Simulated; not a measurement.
## Ag_Mg (+1) in a 72-atom cell of MgF2 (P4_2/mnm)

How does the lattice of MgF2 (P4_2/mnm) respond to Ag_Mg at charge +1, and which states lie at the filling edge? The model is a cell of 72 host atoms with 1 Mg taken out and 1 Ag put in.

Calculated with an electronic-structure code; plane-wave PAW DFT, PBEsol; relaxation and single points of a defect supercell at fixed charge in a uniform background.

### 1. Set-up

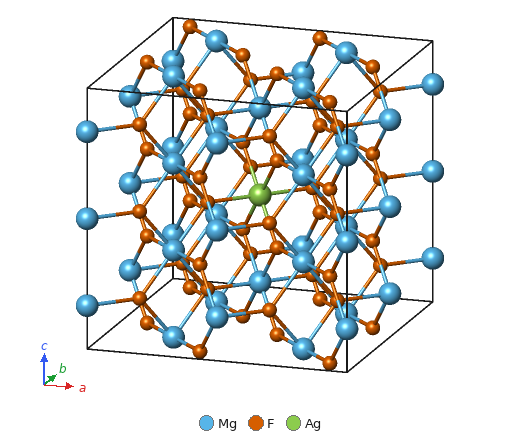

The cell as given, slightly off an axis (magnesium blue, fluorine orange, silver green). Some periodic images of atoms are drawn too.

The cell holds 72 atoms: 23 Mg, 48 F and 1 Ag. Cell: a = 9.279 Å, b = 9.279 Å, c = 9.191 Å, α = 90.0°, β = 90.0°, γ = 90.0°. It derives from MgF2 (space group P4_2/mnm). Nearest the centre at fractional (0.500, 0.500, 0.667): Ag68 at 0.00 Å, F15 at 1.99 Å, F71 at 1.99 Å, F28 at 2.00 Å, F54 at 2.00 Å, F34 at 2.00 Å, F48 at 2.00 Å, Mg62 at 3.06 Å. The cell carries charge +1.

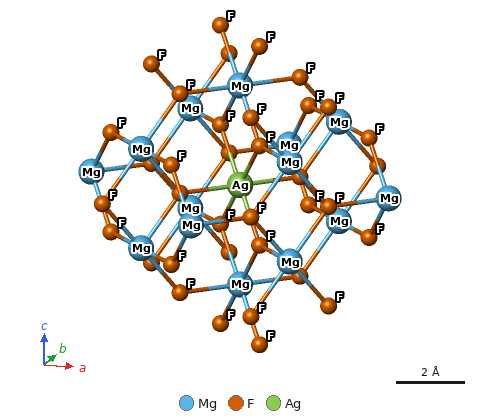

The atoms within 5 Å of the centre.

The host's dielectric constants go in as inputs: (2.03, 2.03, 2.06) for the electrons alone, (5.73, 5.73, 4.84) with the ions, from a response run on this crystal (DFPT, PBEsol) at that run's own cell.

The cell's shortest repeat is 9.2 Å.

The total moment is held at 2 μB.

### 2. Relaxing the atoms, PBEsol

Random displacements of about 0.05 Å break the site symmetry at the start, so that the relaxation can reach a distorted minimum if there is one. Forces are taken at one point at (¼, ¼, ¼). The cell holds 1 electron fewer than the neutral one, with a uniform background that keeps it neutral on the whole. The moment is locked at 2 μB to get this spin state; other moments, where tried, are runs of their own.

File qp1_M2.relax/input.yaml:

```yaml
crystal:
  lattice:
    - [9.27873723, 0.0, 0.0]
    - [0.0, 9.27873723, 0.0]
    - [0.0, 0.0, 9.19092355]
  atoms:
    - { symbol: Mg, position: [0.25, 0.25, 0.16666667] }
    - { symbol: Mg, position: [0.0, 0.0, 0.0] }
    - { symbol: F, position: [0.34826869, 0.34826869, 0.0] }
    - { symbol: F, position: [0.40173131, 0.09826869, 0.16666667] }
    - { symbol: F, position: [0.15173131, 0.15173131, 0.0] }
    - { symbol: F, position: [0.09826869, 0.40173131, 0.16666667] }
    - { symbol: Mg, position: [0.25, 0.25, 0.5] }
    - { symbol: Mg, position: [0.0, 0.0, 0.33333333] }
    - { symbol: F, position: [0.34826869, 0.34826869, 0.33333333] }
    - { symbol: F, position: [0.40173131, 0.09826869, 0.5] }
    - { symbol: F, position: [0.15173131, 0.15173131, 0.33333333] }
    - { symbol: F, position: [0.09826869, 0.40173131, 0.5] }
    - { symbol: Mg, position: [0.25, 0.25, 0.83333333] }
    - { symbol: Mg, position: [0.0, 0.0, 0.66666667] }
    - { symbol: F, position: [0.34826869, 0.34826869, 0.66666667] }
    - { symbol: F, position: [0.40173131, 0.09826869, 0.83333333] }
    - { symbol: F, position: [0.15173131, 0.15173131, 0.66666667] }
    - { symbol: F, position: [0.09826869, 0.40173131, 0.83333333] }
    - { symbol: Mg, position: [0.25, 0.75, 0.16666667] }
    - { symbol: Mg, position: [0.0, 0.5, 0.0] }
    - { symbol: F, position: [0.34826869, 0.84826869, 0.0] }
    - { symbol: F, position: [0.40173131, 0.59826869, 0.16666667] }
    - { symbol: F, position: [0.15173131, 0.65173131, 0.0] }
    - { symbol: F, position: [0.09826869, 0.90173131, 0.16666667] }
    - { symbol: Mg, position: [0.25, 0.75, 0.5] }
    - { symbol: Mg, position: [0.0, 0.5, 0.33333333] }
    - { symbol: F, position: [0.34826869, 0.84826869, 0.33333333] }
    - { symbol: F, position: [0.40173131, 0.59826869, 0.5] }
    - { symbol: F, position: [0.15173131, 0.65173131, 0.33333333] }
    - { symbol: F, position: [0.09826869, 0.90173131, 0.5] }
    - { symbol: Mg, position: [0.25, 0.75, 0.83333333] }
    - { symbol: Mg, position: [0.0, 0.5, 0.66666667] }
    - { symbol: F, position: [0.34826869, 0.84826869, 0.66666667] }
    - { symbol: F, position: [0.40173131, 0.59826869, 0.83333333] }
    - { symbol: F, position: [0.15173131, 0.65173131, 0.66666667] }
    - { symbol: F, position: [0.09826869, 0.90173131, 0.83333333] }
    - { symbol: Mg, position: [0.75, 0.25, 0.16666667] }
    - { symbol: Mg, position: [0.5, 0.0, 0.0] }
    - { symbol: F, position: [0.84826869, 0.34826869, 0.0] }
    - { symbol: F, position: [0.90173131, 0.09826869, 0.16666667] }
    - { symbol: F, position: [0.65173131, 0.15173131, 0.0] }
    - { symbol: F, position: [0.59826869, 0.40173131, 0.16666667] }
    - { symbol: Mg, position: [0.75, 0.25, 0.5] }
    - { symbol: Mg, position: [0.5, 0.0, 0.33333333] }
    - { symbol: F, position: [0.84826869, 0.34826869, 0.33333333] }
    - { symbol: F, position: [0.90173131, 0.09826869, 0.5] }
    - { symbol: F, position: [0.65173131, 0.15173131, 0.33333333] }
    - { symbol: F, position: [0.59826869, 0.40173131, 0.5] }
    - { symbol: Mg, position: [0.75, 0.25, 0.83333333] }
    - { symbol: Mg, position: [0.5, 0.0, 0.66666667] }
    - { symbol: F, position: [0.84826869, 0.34826869, 0.66666667] }
    - { symbol: F, position: [0.90173131, 0.09826869, 0.83333333] }
    - { symbol: F, position: [0.65173131, 0.15173131, 0.66666667] }
    - { symbol: F, position: [0.59826869, 0.40173131, 0.83333333] }
    - { symbol: Mg, position: [0.75, 0.75, 0.16666667] }
    - { symbol: Mg, position: [0.5, 0.5, 0.0] }
    - { symbol: F, position: [0.84826869, 0.84826869, 0.0] }
    - { symbol: F, position: [0.90173131, 0.59826869, 0.16666667] }
    - { symbol: F, position: [0.65173131, 0.65173131, 0.0] }
    - { symbol: F, position: [0.59826869, 0.90173131, 0.16666667] }
    - { symbol: Mg, position: [0.75, 0.75, 0.5] }
    - { symbol: Mg, position: [0.5, 0.5, 0.33333333] }
    - { symbol: F, position: [0.84826869, 0.84826869, 0.33333333] }
    - { symbol: F, position: [0.90173131, 0.59826869, 0.5] }
    - { symbol: F, position: [0.65173131, 0.65173131, 0.33333333] }
    - { symbol: F, position: [0.59826869, 0.90173131, 0.5] }
    - { symbol: Mg, position: [0.75, 0.75, 0.83333333] }
    - { symbol: Ag, position: [0.5, 0.5, 0.66666667] }
    - { symbol: F, position: [0.84826869, 0.84826869, 0.66666667] }
    - { symbol: F, position: [0.90173131, 0.59826869, 0.83333333] }
    - { symbol: F, position: [0.65173131, 0.65173131, 0.66666667] }
    - { symbol: F, position: [0.59826869, 0.90173131, 0.83333333] }
  host:
    repeats: [2, 2, 3]
    atoms:
      - { symbol: Mg, position: [0.5, 0.5, 0.5] }
      - { symbol: Mg, position: [0.0, 0.0, 0.0] }
      - { symbol: F, position: [0.69653738, 0.69653738, 0.0] }
      - { symbol: F, position: [0.80346262, 0.19653738, 0.5] }
      - { symbol: F, position: [0.30346262, 0.30346262, 0.0] }
      - { symbol: F, position: [0.19653738, 0.80346262, 0.5] }
total_charge: 1
basis:
  ecutwfc: 420
  xc_grid: 2
hamiltonian:
  xc: pbesol
  pseudopotentials: { kind: paw, paw: { folder: soft_1 }, xc_functional: pbe }
kpoints:
  mp_grid: { grid: [1, 1, 1], shift: [0.25, 0.25, 0.25] }
magnetization:
  spin_polarized: true
  initial_magnetization: 2
  spin_locking: { lock_magnetization: hard }
scf:
  occupations: { method: fixed }
  max_iter: 80
output:
  forces: true
  charged_corrections:
    epsilon: [2.03, 2.03, 2.06]
    static_epsilon: [5.73, 5.73, 4.84]
    defect_position: [0.5, 0.5, 0.666667]
relax:
  f_tol: 0.02
  max_steps: 80
  random_displacement: { amplitude: 0.05, seed: 6846 }
checkpoint:
  write: "../qp1_M2.relax.run"
  compress: false
  write_wavefunctions: true
  write_every: 100000
```

Command:

```console
> dft run input.yaml --threads 4 --pin off --max-ram 15073MiB --backend cpu --events-out ev --progress --plain --runs-dir out
```

Numbers of over 12 decimals in the logs are rounded to 6 here.

The program printed:

```text
[... repeated set-up lines and file paths are left out, and long positions are rounded to six places ...]
Engine: dft, aarch64-unknown-linux-gnu
Pseudopotentials: kind: paw
Pseudopotential: Mg, paw, valence charge 10, recommended cutoff 420 eV (normal), soft_1/Mg.paw
Pseudopotential: F, paw, valence charge 7, recommended cutoff 420 eV (normal), soft_1/F.paw
Pseudopotential: Ag, paw, valence charge 19, recommended cutoff 420 eV (normal), soft_1/Ag.paw
Functional definition: PBEsol
  exchange = pbesol_x
  correlation = pbesol_c
Crystal: 72 atoms, lattice volume = 791.292 Å³
Basis set: ecut = 420 eV, 15483 PW (Γ), exchange–correlation on 128×128×128 points (8 copies of the dense FFT grid, shifted against one another)
Bands: 365, of which v1, the nominal top of the filled ones, is band 292 counted from 1 (291 counted from 0)
Symmetry: 1 space group operations
k-points: 1
Non-local potential: Mg, projectors of the file, l = 0: 3, l = 1: 2, l = 2: 1
Non-local potential: F, projectors of the file, l = 0: 2, l = 1: 2, l = 2: 1
Non-local potential: Ag, projectors of the file, l = 0: 3, l = 1: 2, l = 2: 2, l = 3: 1
PAW form: soft (Blöchl's): semilocal exchange-correlation on the pseudo side does not see the compensation charge
PAW frozen core: Mg, regenerated for the run's functional, and the local potential with it (the file was generated under x = pbe(κ = 0.804, μ = 0.219515), c = pbe(β = 0.066725))
PAW frozen core: F, regenerated for the run's functional, and the local potential with it (the file was generated under x = pbe(κ = 0.804, μ = 0.219515), c = pbe(β = 0.066725))
PAW frozen core: Ag, regenerated for the run's functional, and the local potential with it (the file was generated under x = pbe(κ = 0.804, μ = 0.219515), c = pbe(β = 0.066725))
PAW one-centre angular grid: Mg, 110 points (default); XC on 64 Gauss nodes
PAW one-centre angular grid: F, 110 points (default); XC on 64 Gauss nodes
PAW one-centre angular grid: Ag, 590 points (default); XC on 64 Gauss nodes
Initial density: superposition of atomic densities (chi_scale 0.1, normalization cell, long waves kept (reshape's long-wave potential 0.34 eV rms))
Starting moments: Σ|m| = 2 μB on 72 of 72 sites
Initial wavefunctions: pseudopotential atomic-orbital guess
Functional: x = pbesol(κ = 0.804, μ = 0.123457), c = pbesol(β = 0.046)
SCF iter   1: F=—  HF=-90066.059424 eV  |F-HF|=—  |Δ(HF+E_count)|=         —  Δρ=6.86e-2 (↑6.10e-2 ↓6.86e-2)  dr2=1.06e2  dr2_m=7.28e-1  M=2.000 μB ∫|m|=2.095 μB  β_m=0.30  ethr=3.10e-3  ⟨swp⟩=5.0  Hψ=2160  notcnv=0  defer=140
preconditioner: auto → Resta (q_TF=auto, 2.594 Å⁻¹)  ε∞=3.1  [insulator: Δε(μ)=0.113 eV  Ē_g=18.208 eV  n_scr=250 (ndim 8)  ℏωp=26.1 eV  f_vac=0.006  ε∞_Penn≈3.1]
spin=Collinear: Resta preconditioning applied to the charge; magnetization (m = ρ↑ − ρ↓) channel mixes plain (no charge-response kernel on spin).
SCF iter   2: F=—  HF=-90044.318775 eV  |F-HF|=—  |Δ(HF+E_count)|=    2.17e1  Δρ=4.09e-2 (↑3.48e-2 ↓4.09e-2)  dr2=3.09e1  dr2_m=1.35e0  M=2.000 μB ∫|m|=2.197 μB  β_m=0.40  ethr=3.10e-3  ⟨swp⟩=3.0  Hψ=1375  notcnv=0  defer=140
SCF iter   3: F=—  HF=-90037.973330 eV  |F-HF|=—  |Δ(HF+E_count)|=    6.35e0  Δρ=2.18e-2 (↑1.92e-2 ↓2.18e-2)  dr2=1.04e1  dr2_m=5.24e-1  M=2.000 μB ∫|m|=2.156 μB  β_m=0.61  ethr=3.10e-3  ⟨swp⟩=2.0  Hψ=1318  notcnv=0  defer=140
SCF iter   4: F=—  HF=-90036.050541 eV  |F-HF|=—  |Δ(HF+E_count)|=    1.92e0  Δρ=1.02e-2 (↑7.34e-3 ↓1.02e-2)  dr2=2.05e0  dr2_m=3.13e-2  M=2.000 μB ∫|m|=2.121 μB  β_m=0.58  ethr=1.77e-3  ⟨swp⟩=2.0  Hψ=1225  notcnv=0  defer=140
SCF iter   5: F=—  HF=-90035.566312 eV  |F-HF|=—  |Δ(HF+E_count)|=   4.84e-1  Δρ=2.45e-3 (↑2.17e-3 ↓2.45e-3)  dr2=1.65e-1  dr2_m=1.05e-3  M=2.000 μB ∫|m|=2.124 μB  β_m=0.64  ethr=3.50e-4  ⟨swp⟩=3.0  Hψ=1326  notcnv=0  defer=141
SCF iter   6: F=—  HF=-90035.568845 eV  |F-HF|=—  |Δ(HF+E_count)|=   2.53e-3  Δρ=1.35e-3 (↑9.05e-4 ↓1.35e-3)  dr2=2.97e-2  dr2_m=1.94e-3  M=2.000 μB ∫|m|=2.122 μB  β_m=0.66  ethr=2.83e-5  ⟨swp⟩=3.0  Hψ=1186  notcnv=0  defer=142
SCF iter   7: F=—  HF=-90035.574953 eV  |F-HF|=—  |Δ(HF+E_count)|=   6.11e-3  Δρ=4.33e-4 (↑3.57e-4 ↓4.33e-4)  dr2=3.22e-3  dr2_m=1.56e-4  M=2.000 μB ∫|m|=2.123 μB  β_m=0.77  ethr=5.09e-6  ⟨swp⟩=2.0  Hψ=1322  notcnv=0  defer=142
SCF iter   8: F=—  HF=-90035.579811 eV  |F-HF|=—  |Δ(HF+E_count)|=   4.86e-3  Δρ=2.54e-4 (↑1.74e-4 ↓2.54e-4)  dr2=8.56e-4  dr2_m=3.06e-5  M=2.000 μB ∫|m|=2.123 μB  β_m=0.66  ethr=5.52e-7  ⟨swp⟩=2.0  Hψ=1158  notcnv=0  defer=142
SCF iter   9: F=—  HF=-90035.579757 eV  |F-HF|=—  |Δ(HF+E_count)|=   5.47e-5  Δρ=7.05e-5 (↑5.00e-5 ↓7.05e-5)  dr2=6.68e-5  dr2_m=5.70e-6  M=2.000 μB ∫|m|=2.123 μB  β_m=0.77  ethr=1.47e-7  ⟨swp⟩=2.0  Hψ=1132  notcnv=0  defer=142
SCF iter  10: F=—  HF=-90035.579828 eV  |F-HF|=—  |Δ(HF+E_count)|=   7.13e-5  Δρ=3.38e-5 (↑2.36e-5 ↓3.38e-5)  dr2=1.72e-5  dr2_m=7.15e-7  M=2.000 μB ∫|m|=2.123 μB  β_m=0.77  ethr=1.14e-8  ⟨swp⟩=2.0  Hψ=1178  notcnv=0  defer=142
SCF iter  11: F=-90035.579833 eV  HF=-90035.579835 eV  |F-HF|=1.59e-6  |Δ(HF+E_count)|=   7.19e-6  Δρ=1.37e-5 (↑1.25e-5 ↓1.37e-5)  dr2=3.18e-6  dr2_m=8.74e-8  M=2.000 μB ∫|m|=2.123 μB  ethr=1.71e-9  ⟨swp⟩=4.0  Hψ=1921  notcnv=0
SCF 1 converged in 11 iterations: F = -90035.579833 eV  dr2 = 3.18e-6
  greatest PAW one-centre occupation: 1.002 electrons in one spin orbital (limit 2), on the Ag atom at site 67 (counted from 0), in its partial waves of l = 0
relax step   1: F+E_penalty+E_count = -90035.57983349 eV  Δ(F+E_penalty+E_count) = +0.000e0 eV  max|allowed force component| = 1.115e0 eV/Å  Δτ_max = 0.0000 Å  (11 SCF iters, dr2 threshold 1.00e-5 eV, accepted)
[... the SCF cycles and remarks between the steps are left out from here to the last step ...]
relax step   2: F+E_penalty+E_count = -90036.27551784 eV  Δ(F+E_penalty+E_count) = -6.957e-1 eV  max|allowed force component| = 7.742e-1 eV/Å  Δτ_max = 0.0557 Å  (6 SCF iters, dr2 threshold 7.76e-5 eV, accepted)
relax step   3: F+E_penalty+E_count = -90036.72363184 eV  Δ(F+E_penalty+E_count) = -4.481e-1 eV  max|allowed force component| = 5.454e-2 eV/Å  Δτ_max = 0.0695 Å  (6 SCF iters, dr2 threshold 3.75e-5 eV, accepted)
SCF iter   1: F=—  HF=-90036.722925 eV  |F-HF|=—  |Δ(HF+E_count)|=         —  Δρ=4.68e-4 (↑3.35e-4 ↓4.68e-4)  dr2=1.77e-3  dr2_m=1.30e-4  M=2.000 μB ∫|m|=2.128 μB  β_m=0.30  ethr=4.06e-6  ⟨swp⟩=4.5  Hψ=1525  notcnv=0  defer=142
SCF iter   2: F=—  HF=-90036.722821 eV  |F-HF|=—  |Δ(HF+E_count)|=   1.04e-4  Δρ=3.27e-4 (↑2.38e-4 ↓3.27e-4)  dr2=8.86e-4  dr2_m=6.49e-5  M=2.000 μB ∫|m|=2.128 μB  β_m=0.64  ethr=3.04e-7  ⟨swp⟩=1.0  Hψ=782  notcnv=0  defer=142
SCF iter   3: F=—  HF=-90036.722763 eV  |F-HF|=—  |Δ(HF+E_count)|=   5.79e-5  Δρ=6.51e-5 (↑4.50e-5 ↓6.51e-5)  dr2=5.82e-5  dr2_m=1.69e-6  M=2.000 μB ∫|m|=2.128 μB  β_m=0.56  ethr=1.52e-7  ⟨swp⟩=2.0  Hψ=1107  notcnv=0  defer=136
SCF iter   4: F=—  HF=-90036.724638 eV  |F-HF|=—  |Δ(HF+E_count)|=   1.88e-3  Δρ=1.44e-5 (↑1.21e-5 ↓1.44e-5)  dr2=2.63e-6  dr2_m=6.89e-8  M=2.000 μB ∫|m|=2.128 μB  β_m=0.70  ethr=9.97e-9  ⟨swp⟩=2.0  Hψ=1125  notcnv=0  defer=136
SCF iter   5: F=—  HF=-90036.724640 eV  |F-HF|=—  |Δ(HF+E_count)|=   1.76e-6  Δρ=9.04e-6 (↑6.25e-6 ↓9.04e-6)  dr2=1.20e-6  dr2_m=3.92e-8  M=2.000 μB ∫|m|=2.128 μB  β_m=0.63  ethr=4.50e-10  ⟨swp⟩=2.0  Hψ=1178  notcnv=0  defer=136
SCF iter   6: F=-90036.724640 eV  HF=-90036.724640 eV  |F-HF|=6.68e-9  |Δ(HF+E_count)|=   6.02e-8  Δρ=1.57e-6 (↑1.29e-6 ↓1.57e-6)  dr2=5.67e-8  dr2_m=5.73e-10  M=2.000 μB ∫|m|=2.128 μB  ethr=1.71e-11  ⟨swp⟩=2.0  Hψ=2495  notcnv=0
SCF 4 converged in 6 iterations: F = -90036.724640 eV  dr2 = 5.67e-8
relax step   4: F+E_penalty+E_count = -90036.72463982 eV  Δ(F+E_penalty+E_count) = -1.008e-3 eV  max|allowed force component| = 4.047e-3 eV/Å  Δτ_max = 0.0063 Å  (6 SCF iters, accepted)
NSCF: frozen V_eff on 1 k-points
the band table was solved once a step of the walk had ended and its energy, with any forces and stress, was formed, with the checks that follow a solve (3027 applications of the Hamiltonian). They found nothing against the state; [...]
SCF converged after 6 iterations
Stability checked in part: among states of this total moment the steps that led to this state did not find it unstable. No probe was made; neither looks for a lower state of another moment (fixed_total_moment; see scf.lower_state_search)
Magnetization: 2.0000 μB (293.0000 up, 291.0000 down)
Absolute magnetization: 2.1266 μB (∫|ρ↑−ρ↓|, with the PAW one-centre terms)
Spin contamination: 0.0016 ħ² per cell (⟨S²⟩ above its minimum at these occupations)
Per-site moments (μB) at R_I (Å): [(-9.810981460927255e-6, 0.820333), (3.6393606131220985e-7, 0.815885), (0.000653397, 0.819213), [... 69 left out ...]
Free energy (F): -90036.724640 eV
Harris-Foulkes:  -90036.724640 eV  (|F-HF|=6.68e-9)
Internal energy: -90036.724640 eV  (E = F + TS)
E sigma→0 (E₀):  -90036.724640 eV
Fermi energy:    2.694451 (↑ 2.694451, ↓ 2.387204) eV
--- Per-component energies (eV) ---
  E_band       = -9914.228461
  E_kinetic    = 11623.866110
  E_local      = -67539.243199  (includes V_loc(G=0)·N_el)
  E_nonlocal   = 8725.771773
  E_hartree    = 23973.521503
  E_xc         = -4427.595806
  E_vxc        = -5715.271646  (∫ρ·V_xc dr)
  E_paw        = -20064.961095  (= ΣΔE_a)
  E_vpaw       = -4956.427062  (= ΣTr[D̂ρ^β])
  E_aug_tail   = 0.030688  (compensation charges beyond the density's cutoff)
  E_ewald      = -42331.828435
  E_core_change = 3.713821  (= ΣΔE_core)
  E_smearing   = -0.000000  (= −TS)
  E_closure    = -0.000000  (closes the sum)
  E_deformation_potential = 13.008318  (in the stress; not in F)
  Σ components = -90036.724640   (vs F -90036.724640, Δ=0.00e0)
--- Forces (eV/Å), atoms counted from 1 ---
  atom   1  Mg    -0.00061023     0.00002475    -0.00001044
  atom   2  Mg     0.00011469    -0.00041490     0.00092317
  [... 12 atoms left out ...]
  atom  15  F     -0.00386776    -0.00392204     0.00036427
  [... 12 atoms left out ...]
  atom  28  F     -0.00073964     0.00202262    -0.00147327
  [... 5 atoms left out ...]
  atom  34  F     -0.00067991    -0.00005116    -0.00039488
  atom  35  F      0.00224098     0.00070155    -0.00029695
  [... 12 atoms left out ...]
  atom  48  F      0.00080174    -0.00070703    -0.00064266
  [... 5 atoms left out ...]
  atom  54  F      0.00045232    -0.00185318     0.00138889
  [... 1 atom left out ...]
  atom  56  Mg     0.00066034     0.00038571     0.00298524
  [... 5 atoms left out ...]
  atom  62  Mg    -0.00085831    -0.00125071    -0.00367053
  [... 5 atoms left out ...]
  atom  68  Ag    -0.00060034    -0.00027148    -0.00024800
  [... 2 atoms left out ...]
  atom  71  F      0.00296601     0.00404705    -0.00077232
  [... 1 atom left out ...]
  max |Σ_I F_I| component: 1.31e-4 eV/Å
--- Charged-cell corrections in eV (Makov–Payne, q = +1.000 e, ε = [5.730, 5.730, 4.840]) ---
  F (periodic)     = -90036.724640  (uncorrected; the corrections below are reported, never added to it)
  E_corr1          = +0.406973  (monopole, q²α_M/2ε̄L, of the cell on which ε is isotropic)
  F Makov-Payne    = -90036.317667  (F + E_corr1; no measured alignment; for a localised charge, not one spread in a band: unchecked)
  no potential alignment in this run, which stands beside a crystal: run the host's input off dft write-host-input, and read the two finished runs by dft place-levels (neither reads a slab, a wire or a sheet, whose cell leaves a vacuum)
--- Band table (eV) ---
  k-point 0 ↑: bands = ["-89.0770", "-68.1505", "-68.1485", "-67.9772", [... 357 left out ...] "18.0723", "18.1409", "18.1701", "18.1715"]
  k-point 0 ↓: bands = ["-88.1988", "-68.1506", "-68.1487", "-67.9770", [... 357 left out ...] "18.0780", "18.1527", "18.1797", "18.1803"]
--- Relaxed structure (4 steps of the walk, 4 accepted, 0 SCFs on fresh bases) ---
  F+E_penalty+E_count = -90036.72463982 eV   max|allowed force component| = 4.047e-3 eV/Å
  atoms:
    - { symbol: Mg, position: [0.250791, 0.250519, 0.166267] }
    - { symbol: Mg, position: [0.000114, -0.000111, 0.001644] }
    [... 12 atoms left out ...]
    - { symbol: F, position: [0.343731, 0.343450, 0.666266] }
    [... 12 atoms left out ...]
    - { symbol: F, position: [0.399846, 0.600188, 0.491908] }
    [... 5 atoms left out ...]
    - { symbol: F, position: [0.399768, 0.600130, 0.840682] }
    - { symbol: F, position: [0.154657, 0.650287, 0.666273] }
    [... 12 atoms left out ...]
    - { symbol: F, position: [0.600500, 0.399647, 0.491896] }
    [... 5 atoms left out ...]
    - { symbol: F, position: [0.600416, 0.399568, 0.840667] }
    [... 1 atom left out ...]
    - { symbol: Mg, position: [0.500116, 0.499860, 0.006530] }
    [... 5 atoms left out ...]
    - { symbol: Mg, position: [0.500138, 0.499891, 0.326048] }
    [... 5 atoms left out ...]
    - { symbol: Ag, position: [0.500129, 0.499875, 0.666291] }
    [... 2 atoms left out ...]
    - { symbol: F, position: [0.656555, 0.656266, 0.666287] }
    [... 1 atom left out ...]
```

Elapsed: 2.1 min, on 4 threads of Arm Neoverse V1, shared host; peak memory 3.2 GiB; 8.1 min of CPU time.

[end of part 1 of 2]

[Logs are printed without paths, hosts, clocks, repeated set-up lines and the standing remarks that a program may print on its own settings, such as how far it seeks lower states.]

[Hosts, paths, dates, database ids (printed as entryN), source tags and the programs' standing remarks are cut or masked in the printed files.]

[A defect's name tells the site on which it was built; relaxed atoms can leave that site.]

[For some hosts the program warned that the k-mesh of the response run may be too coarse for force constants and the static dielectric constant; such warnings are not shown here.]
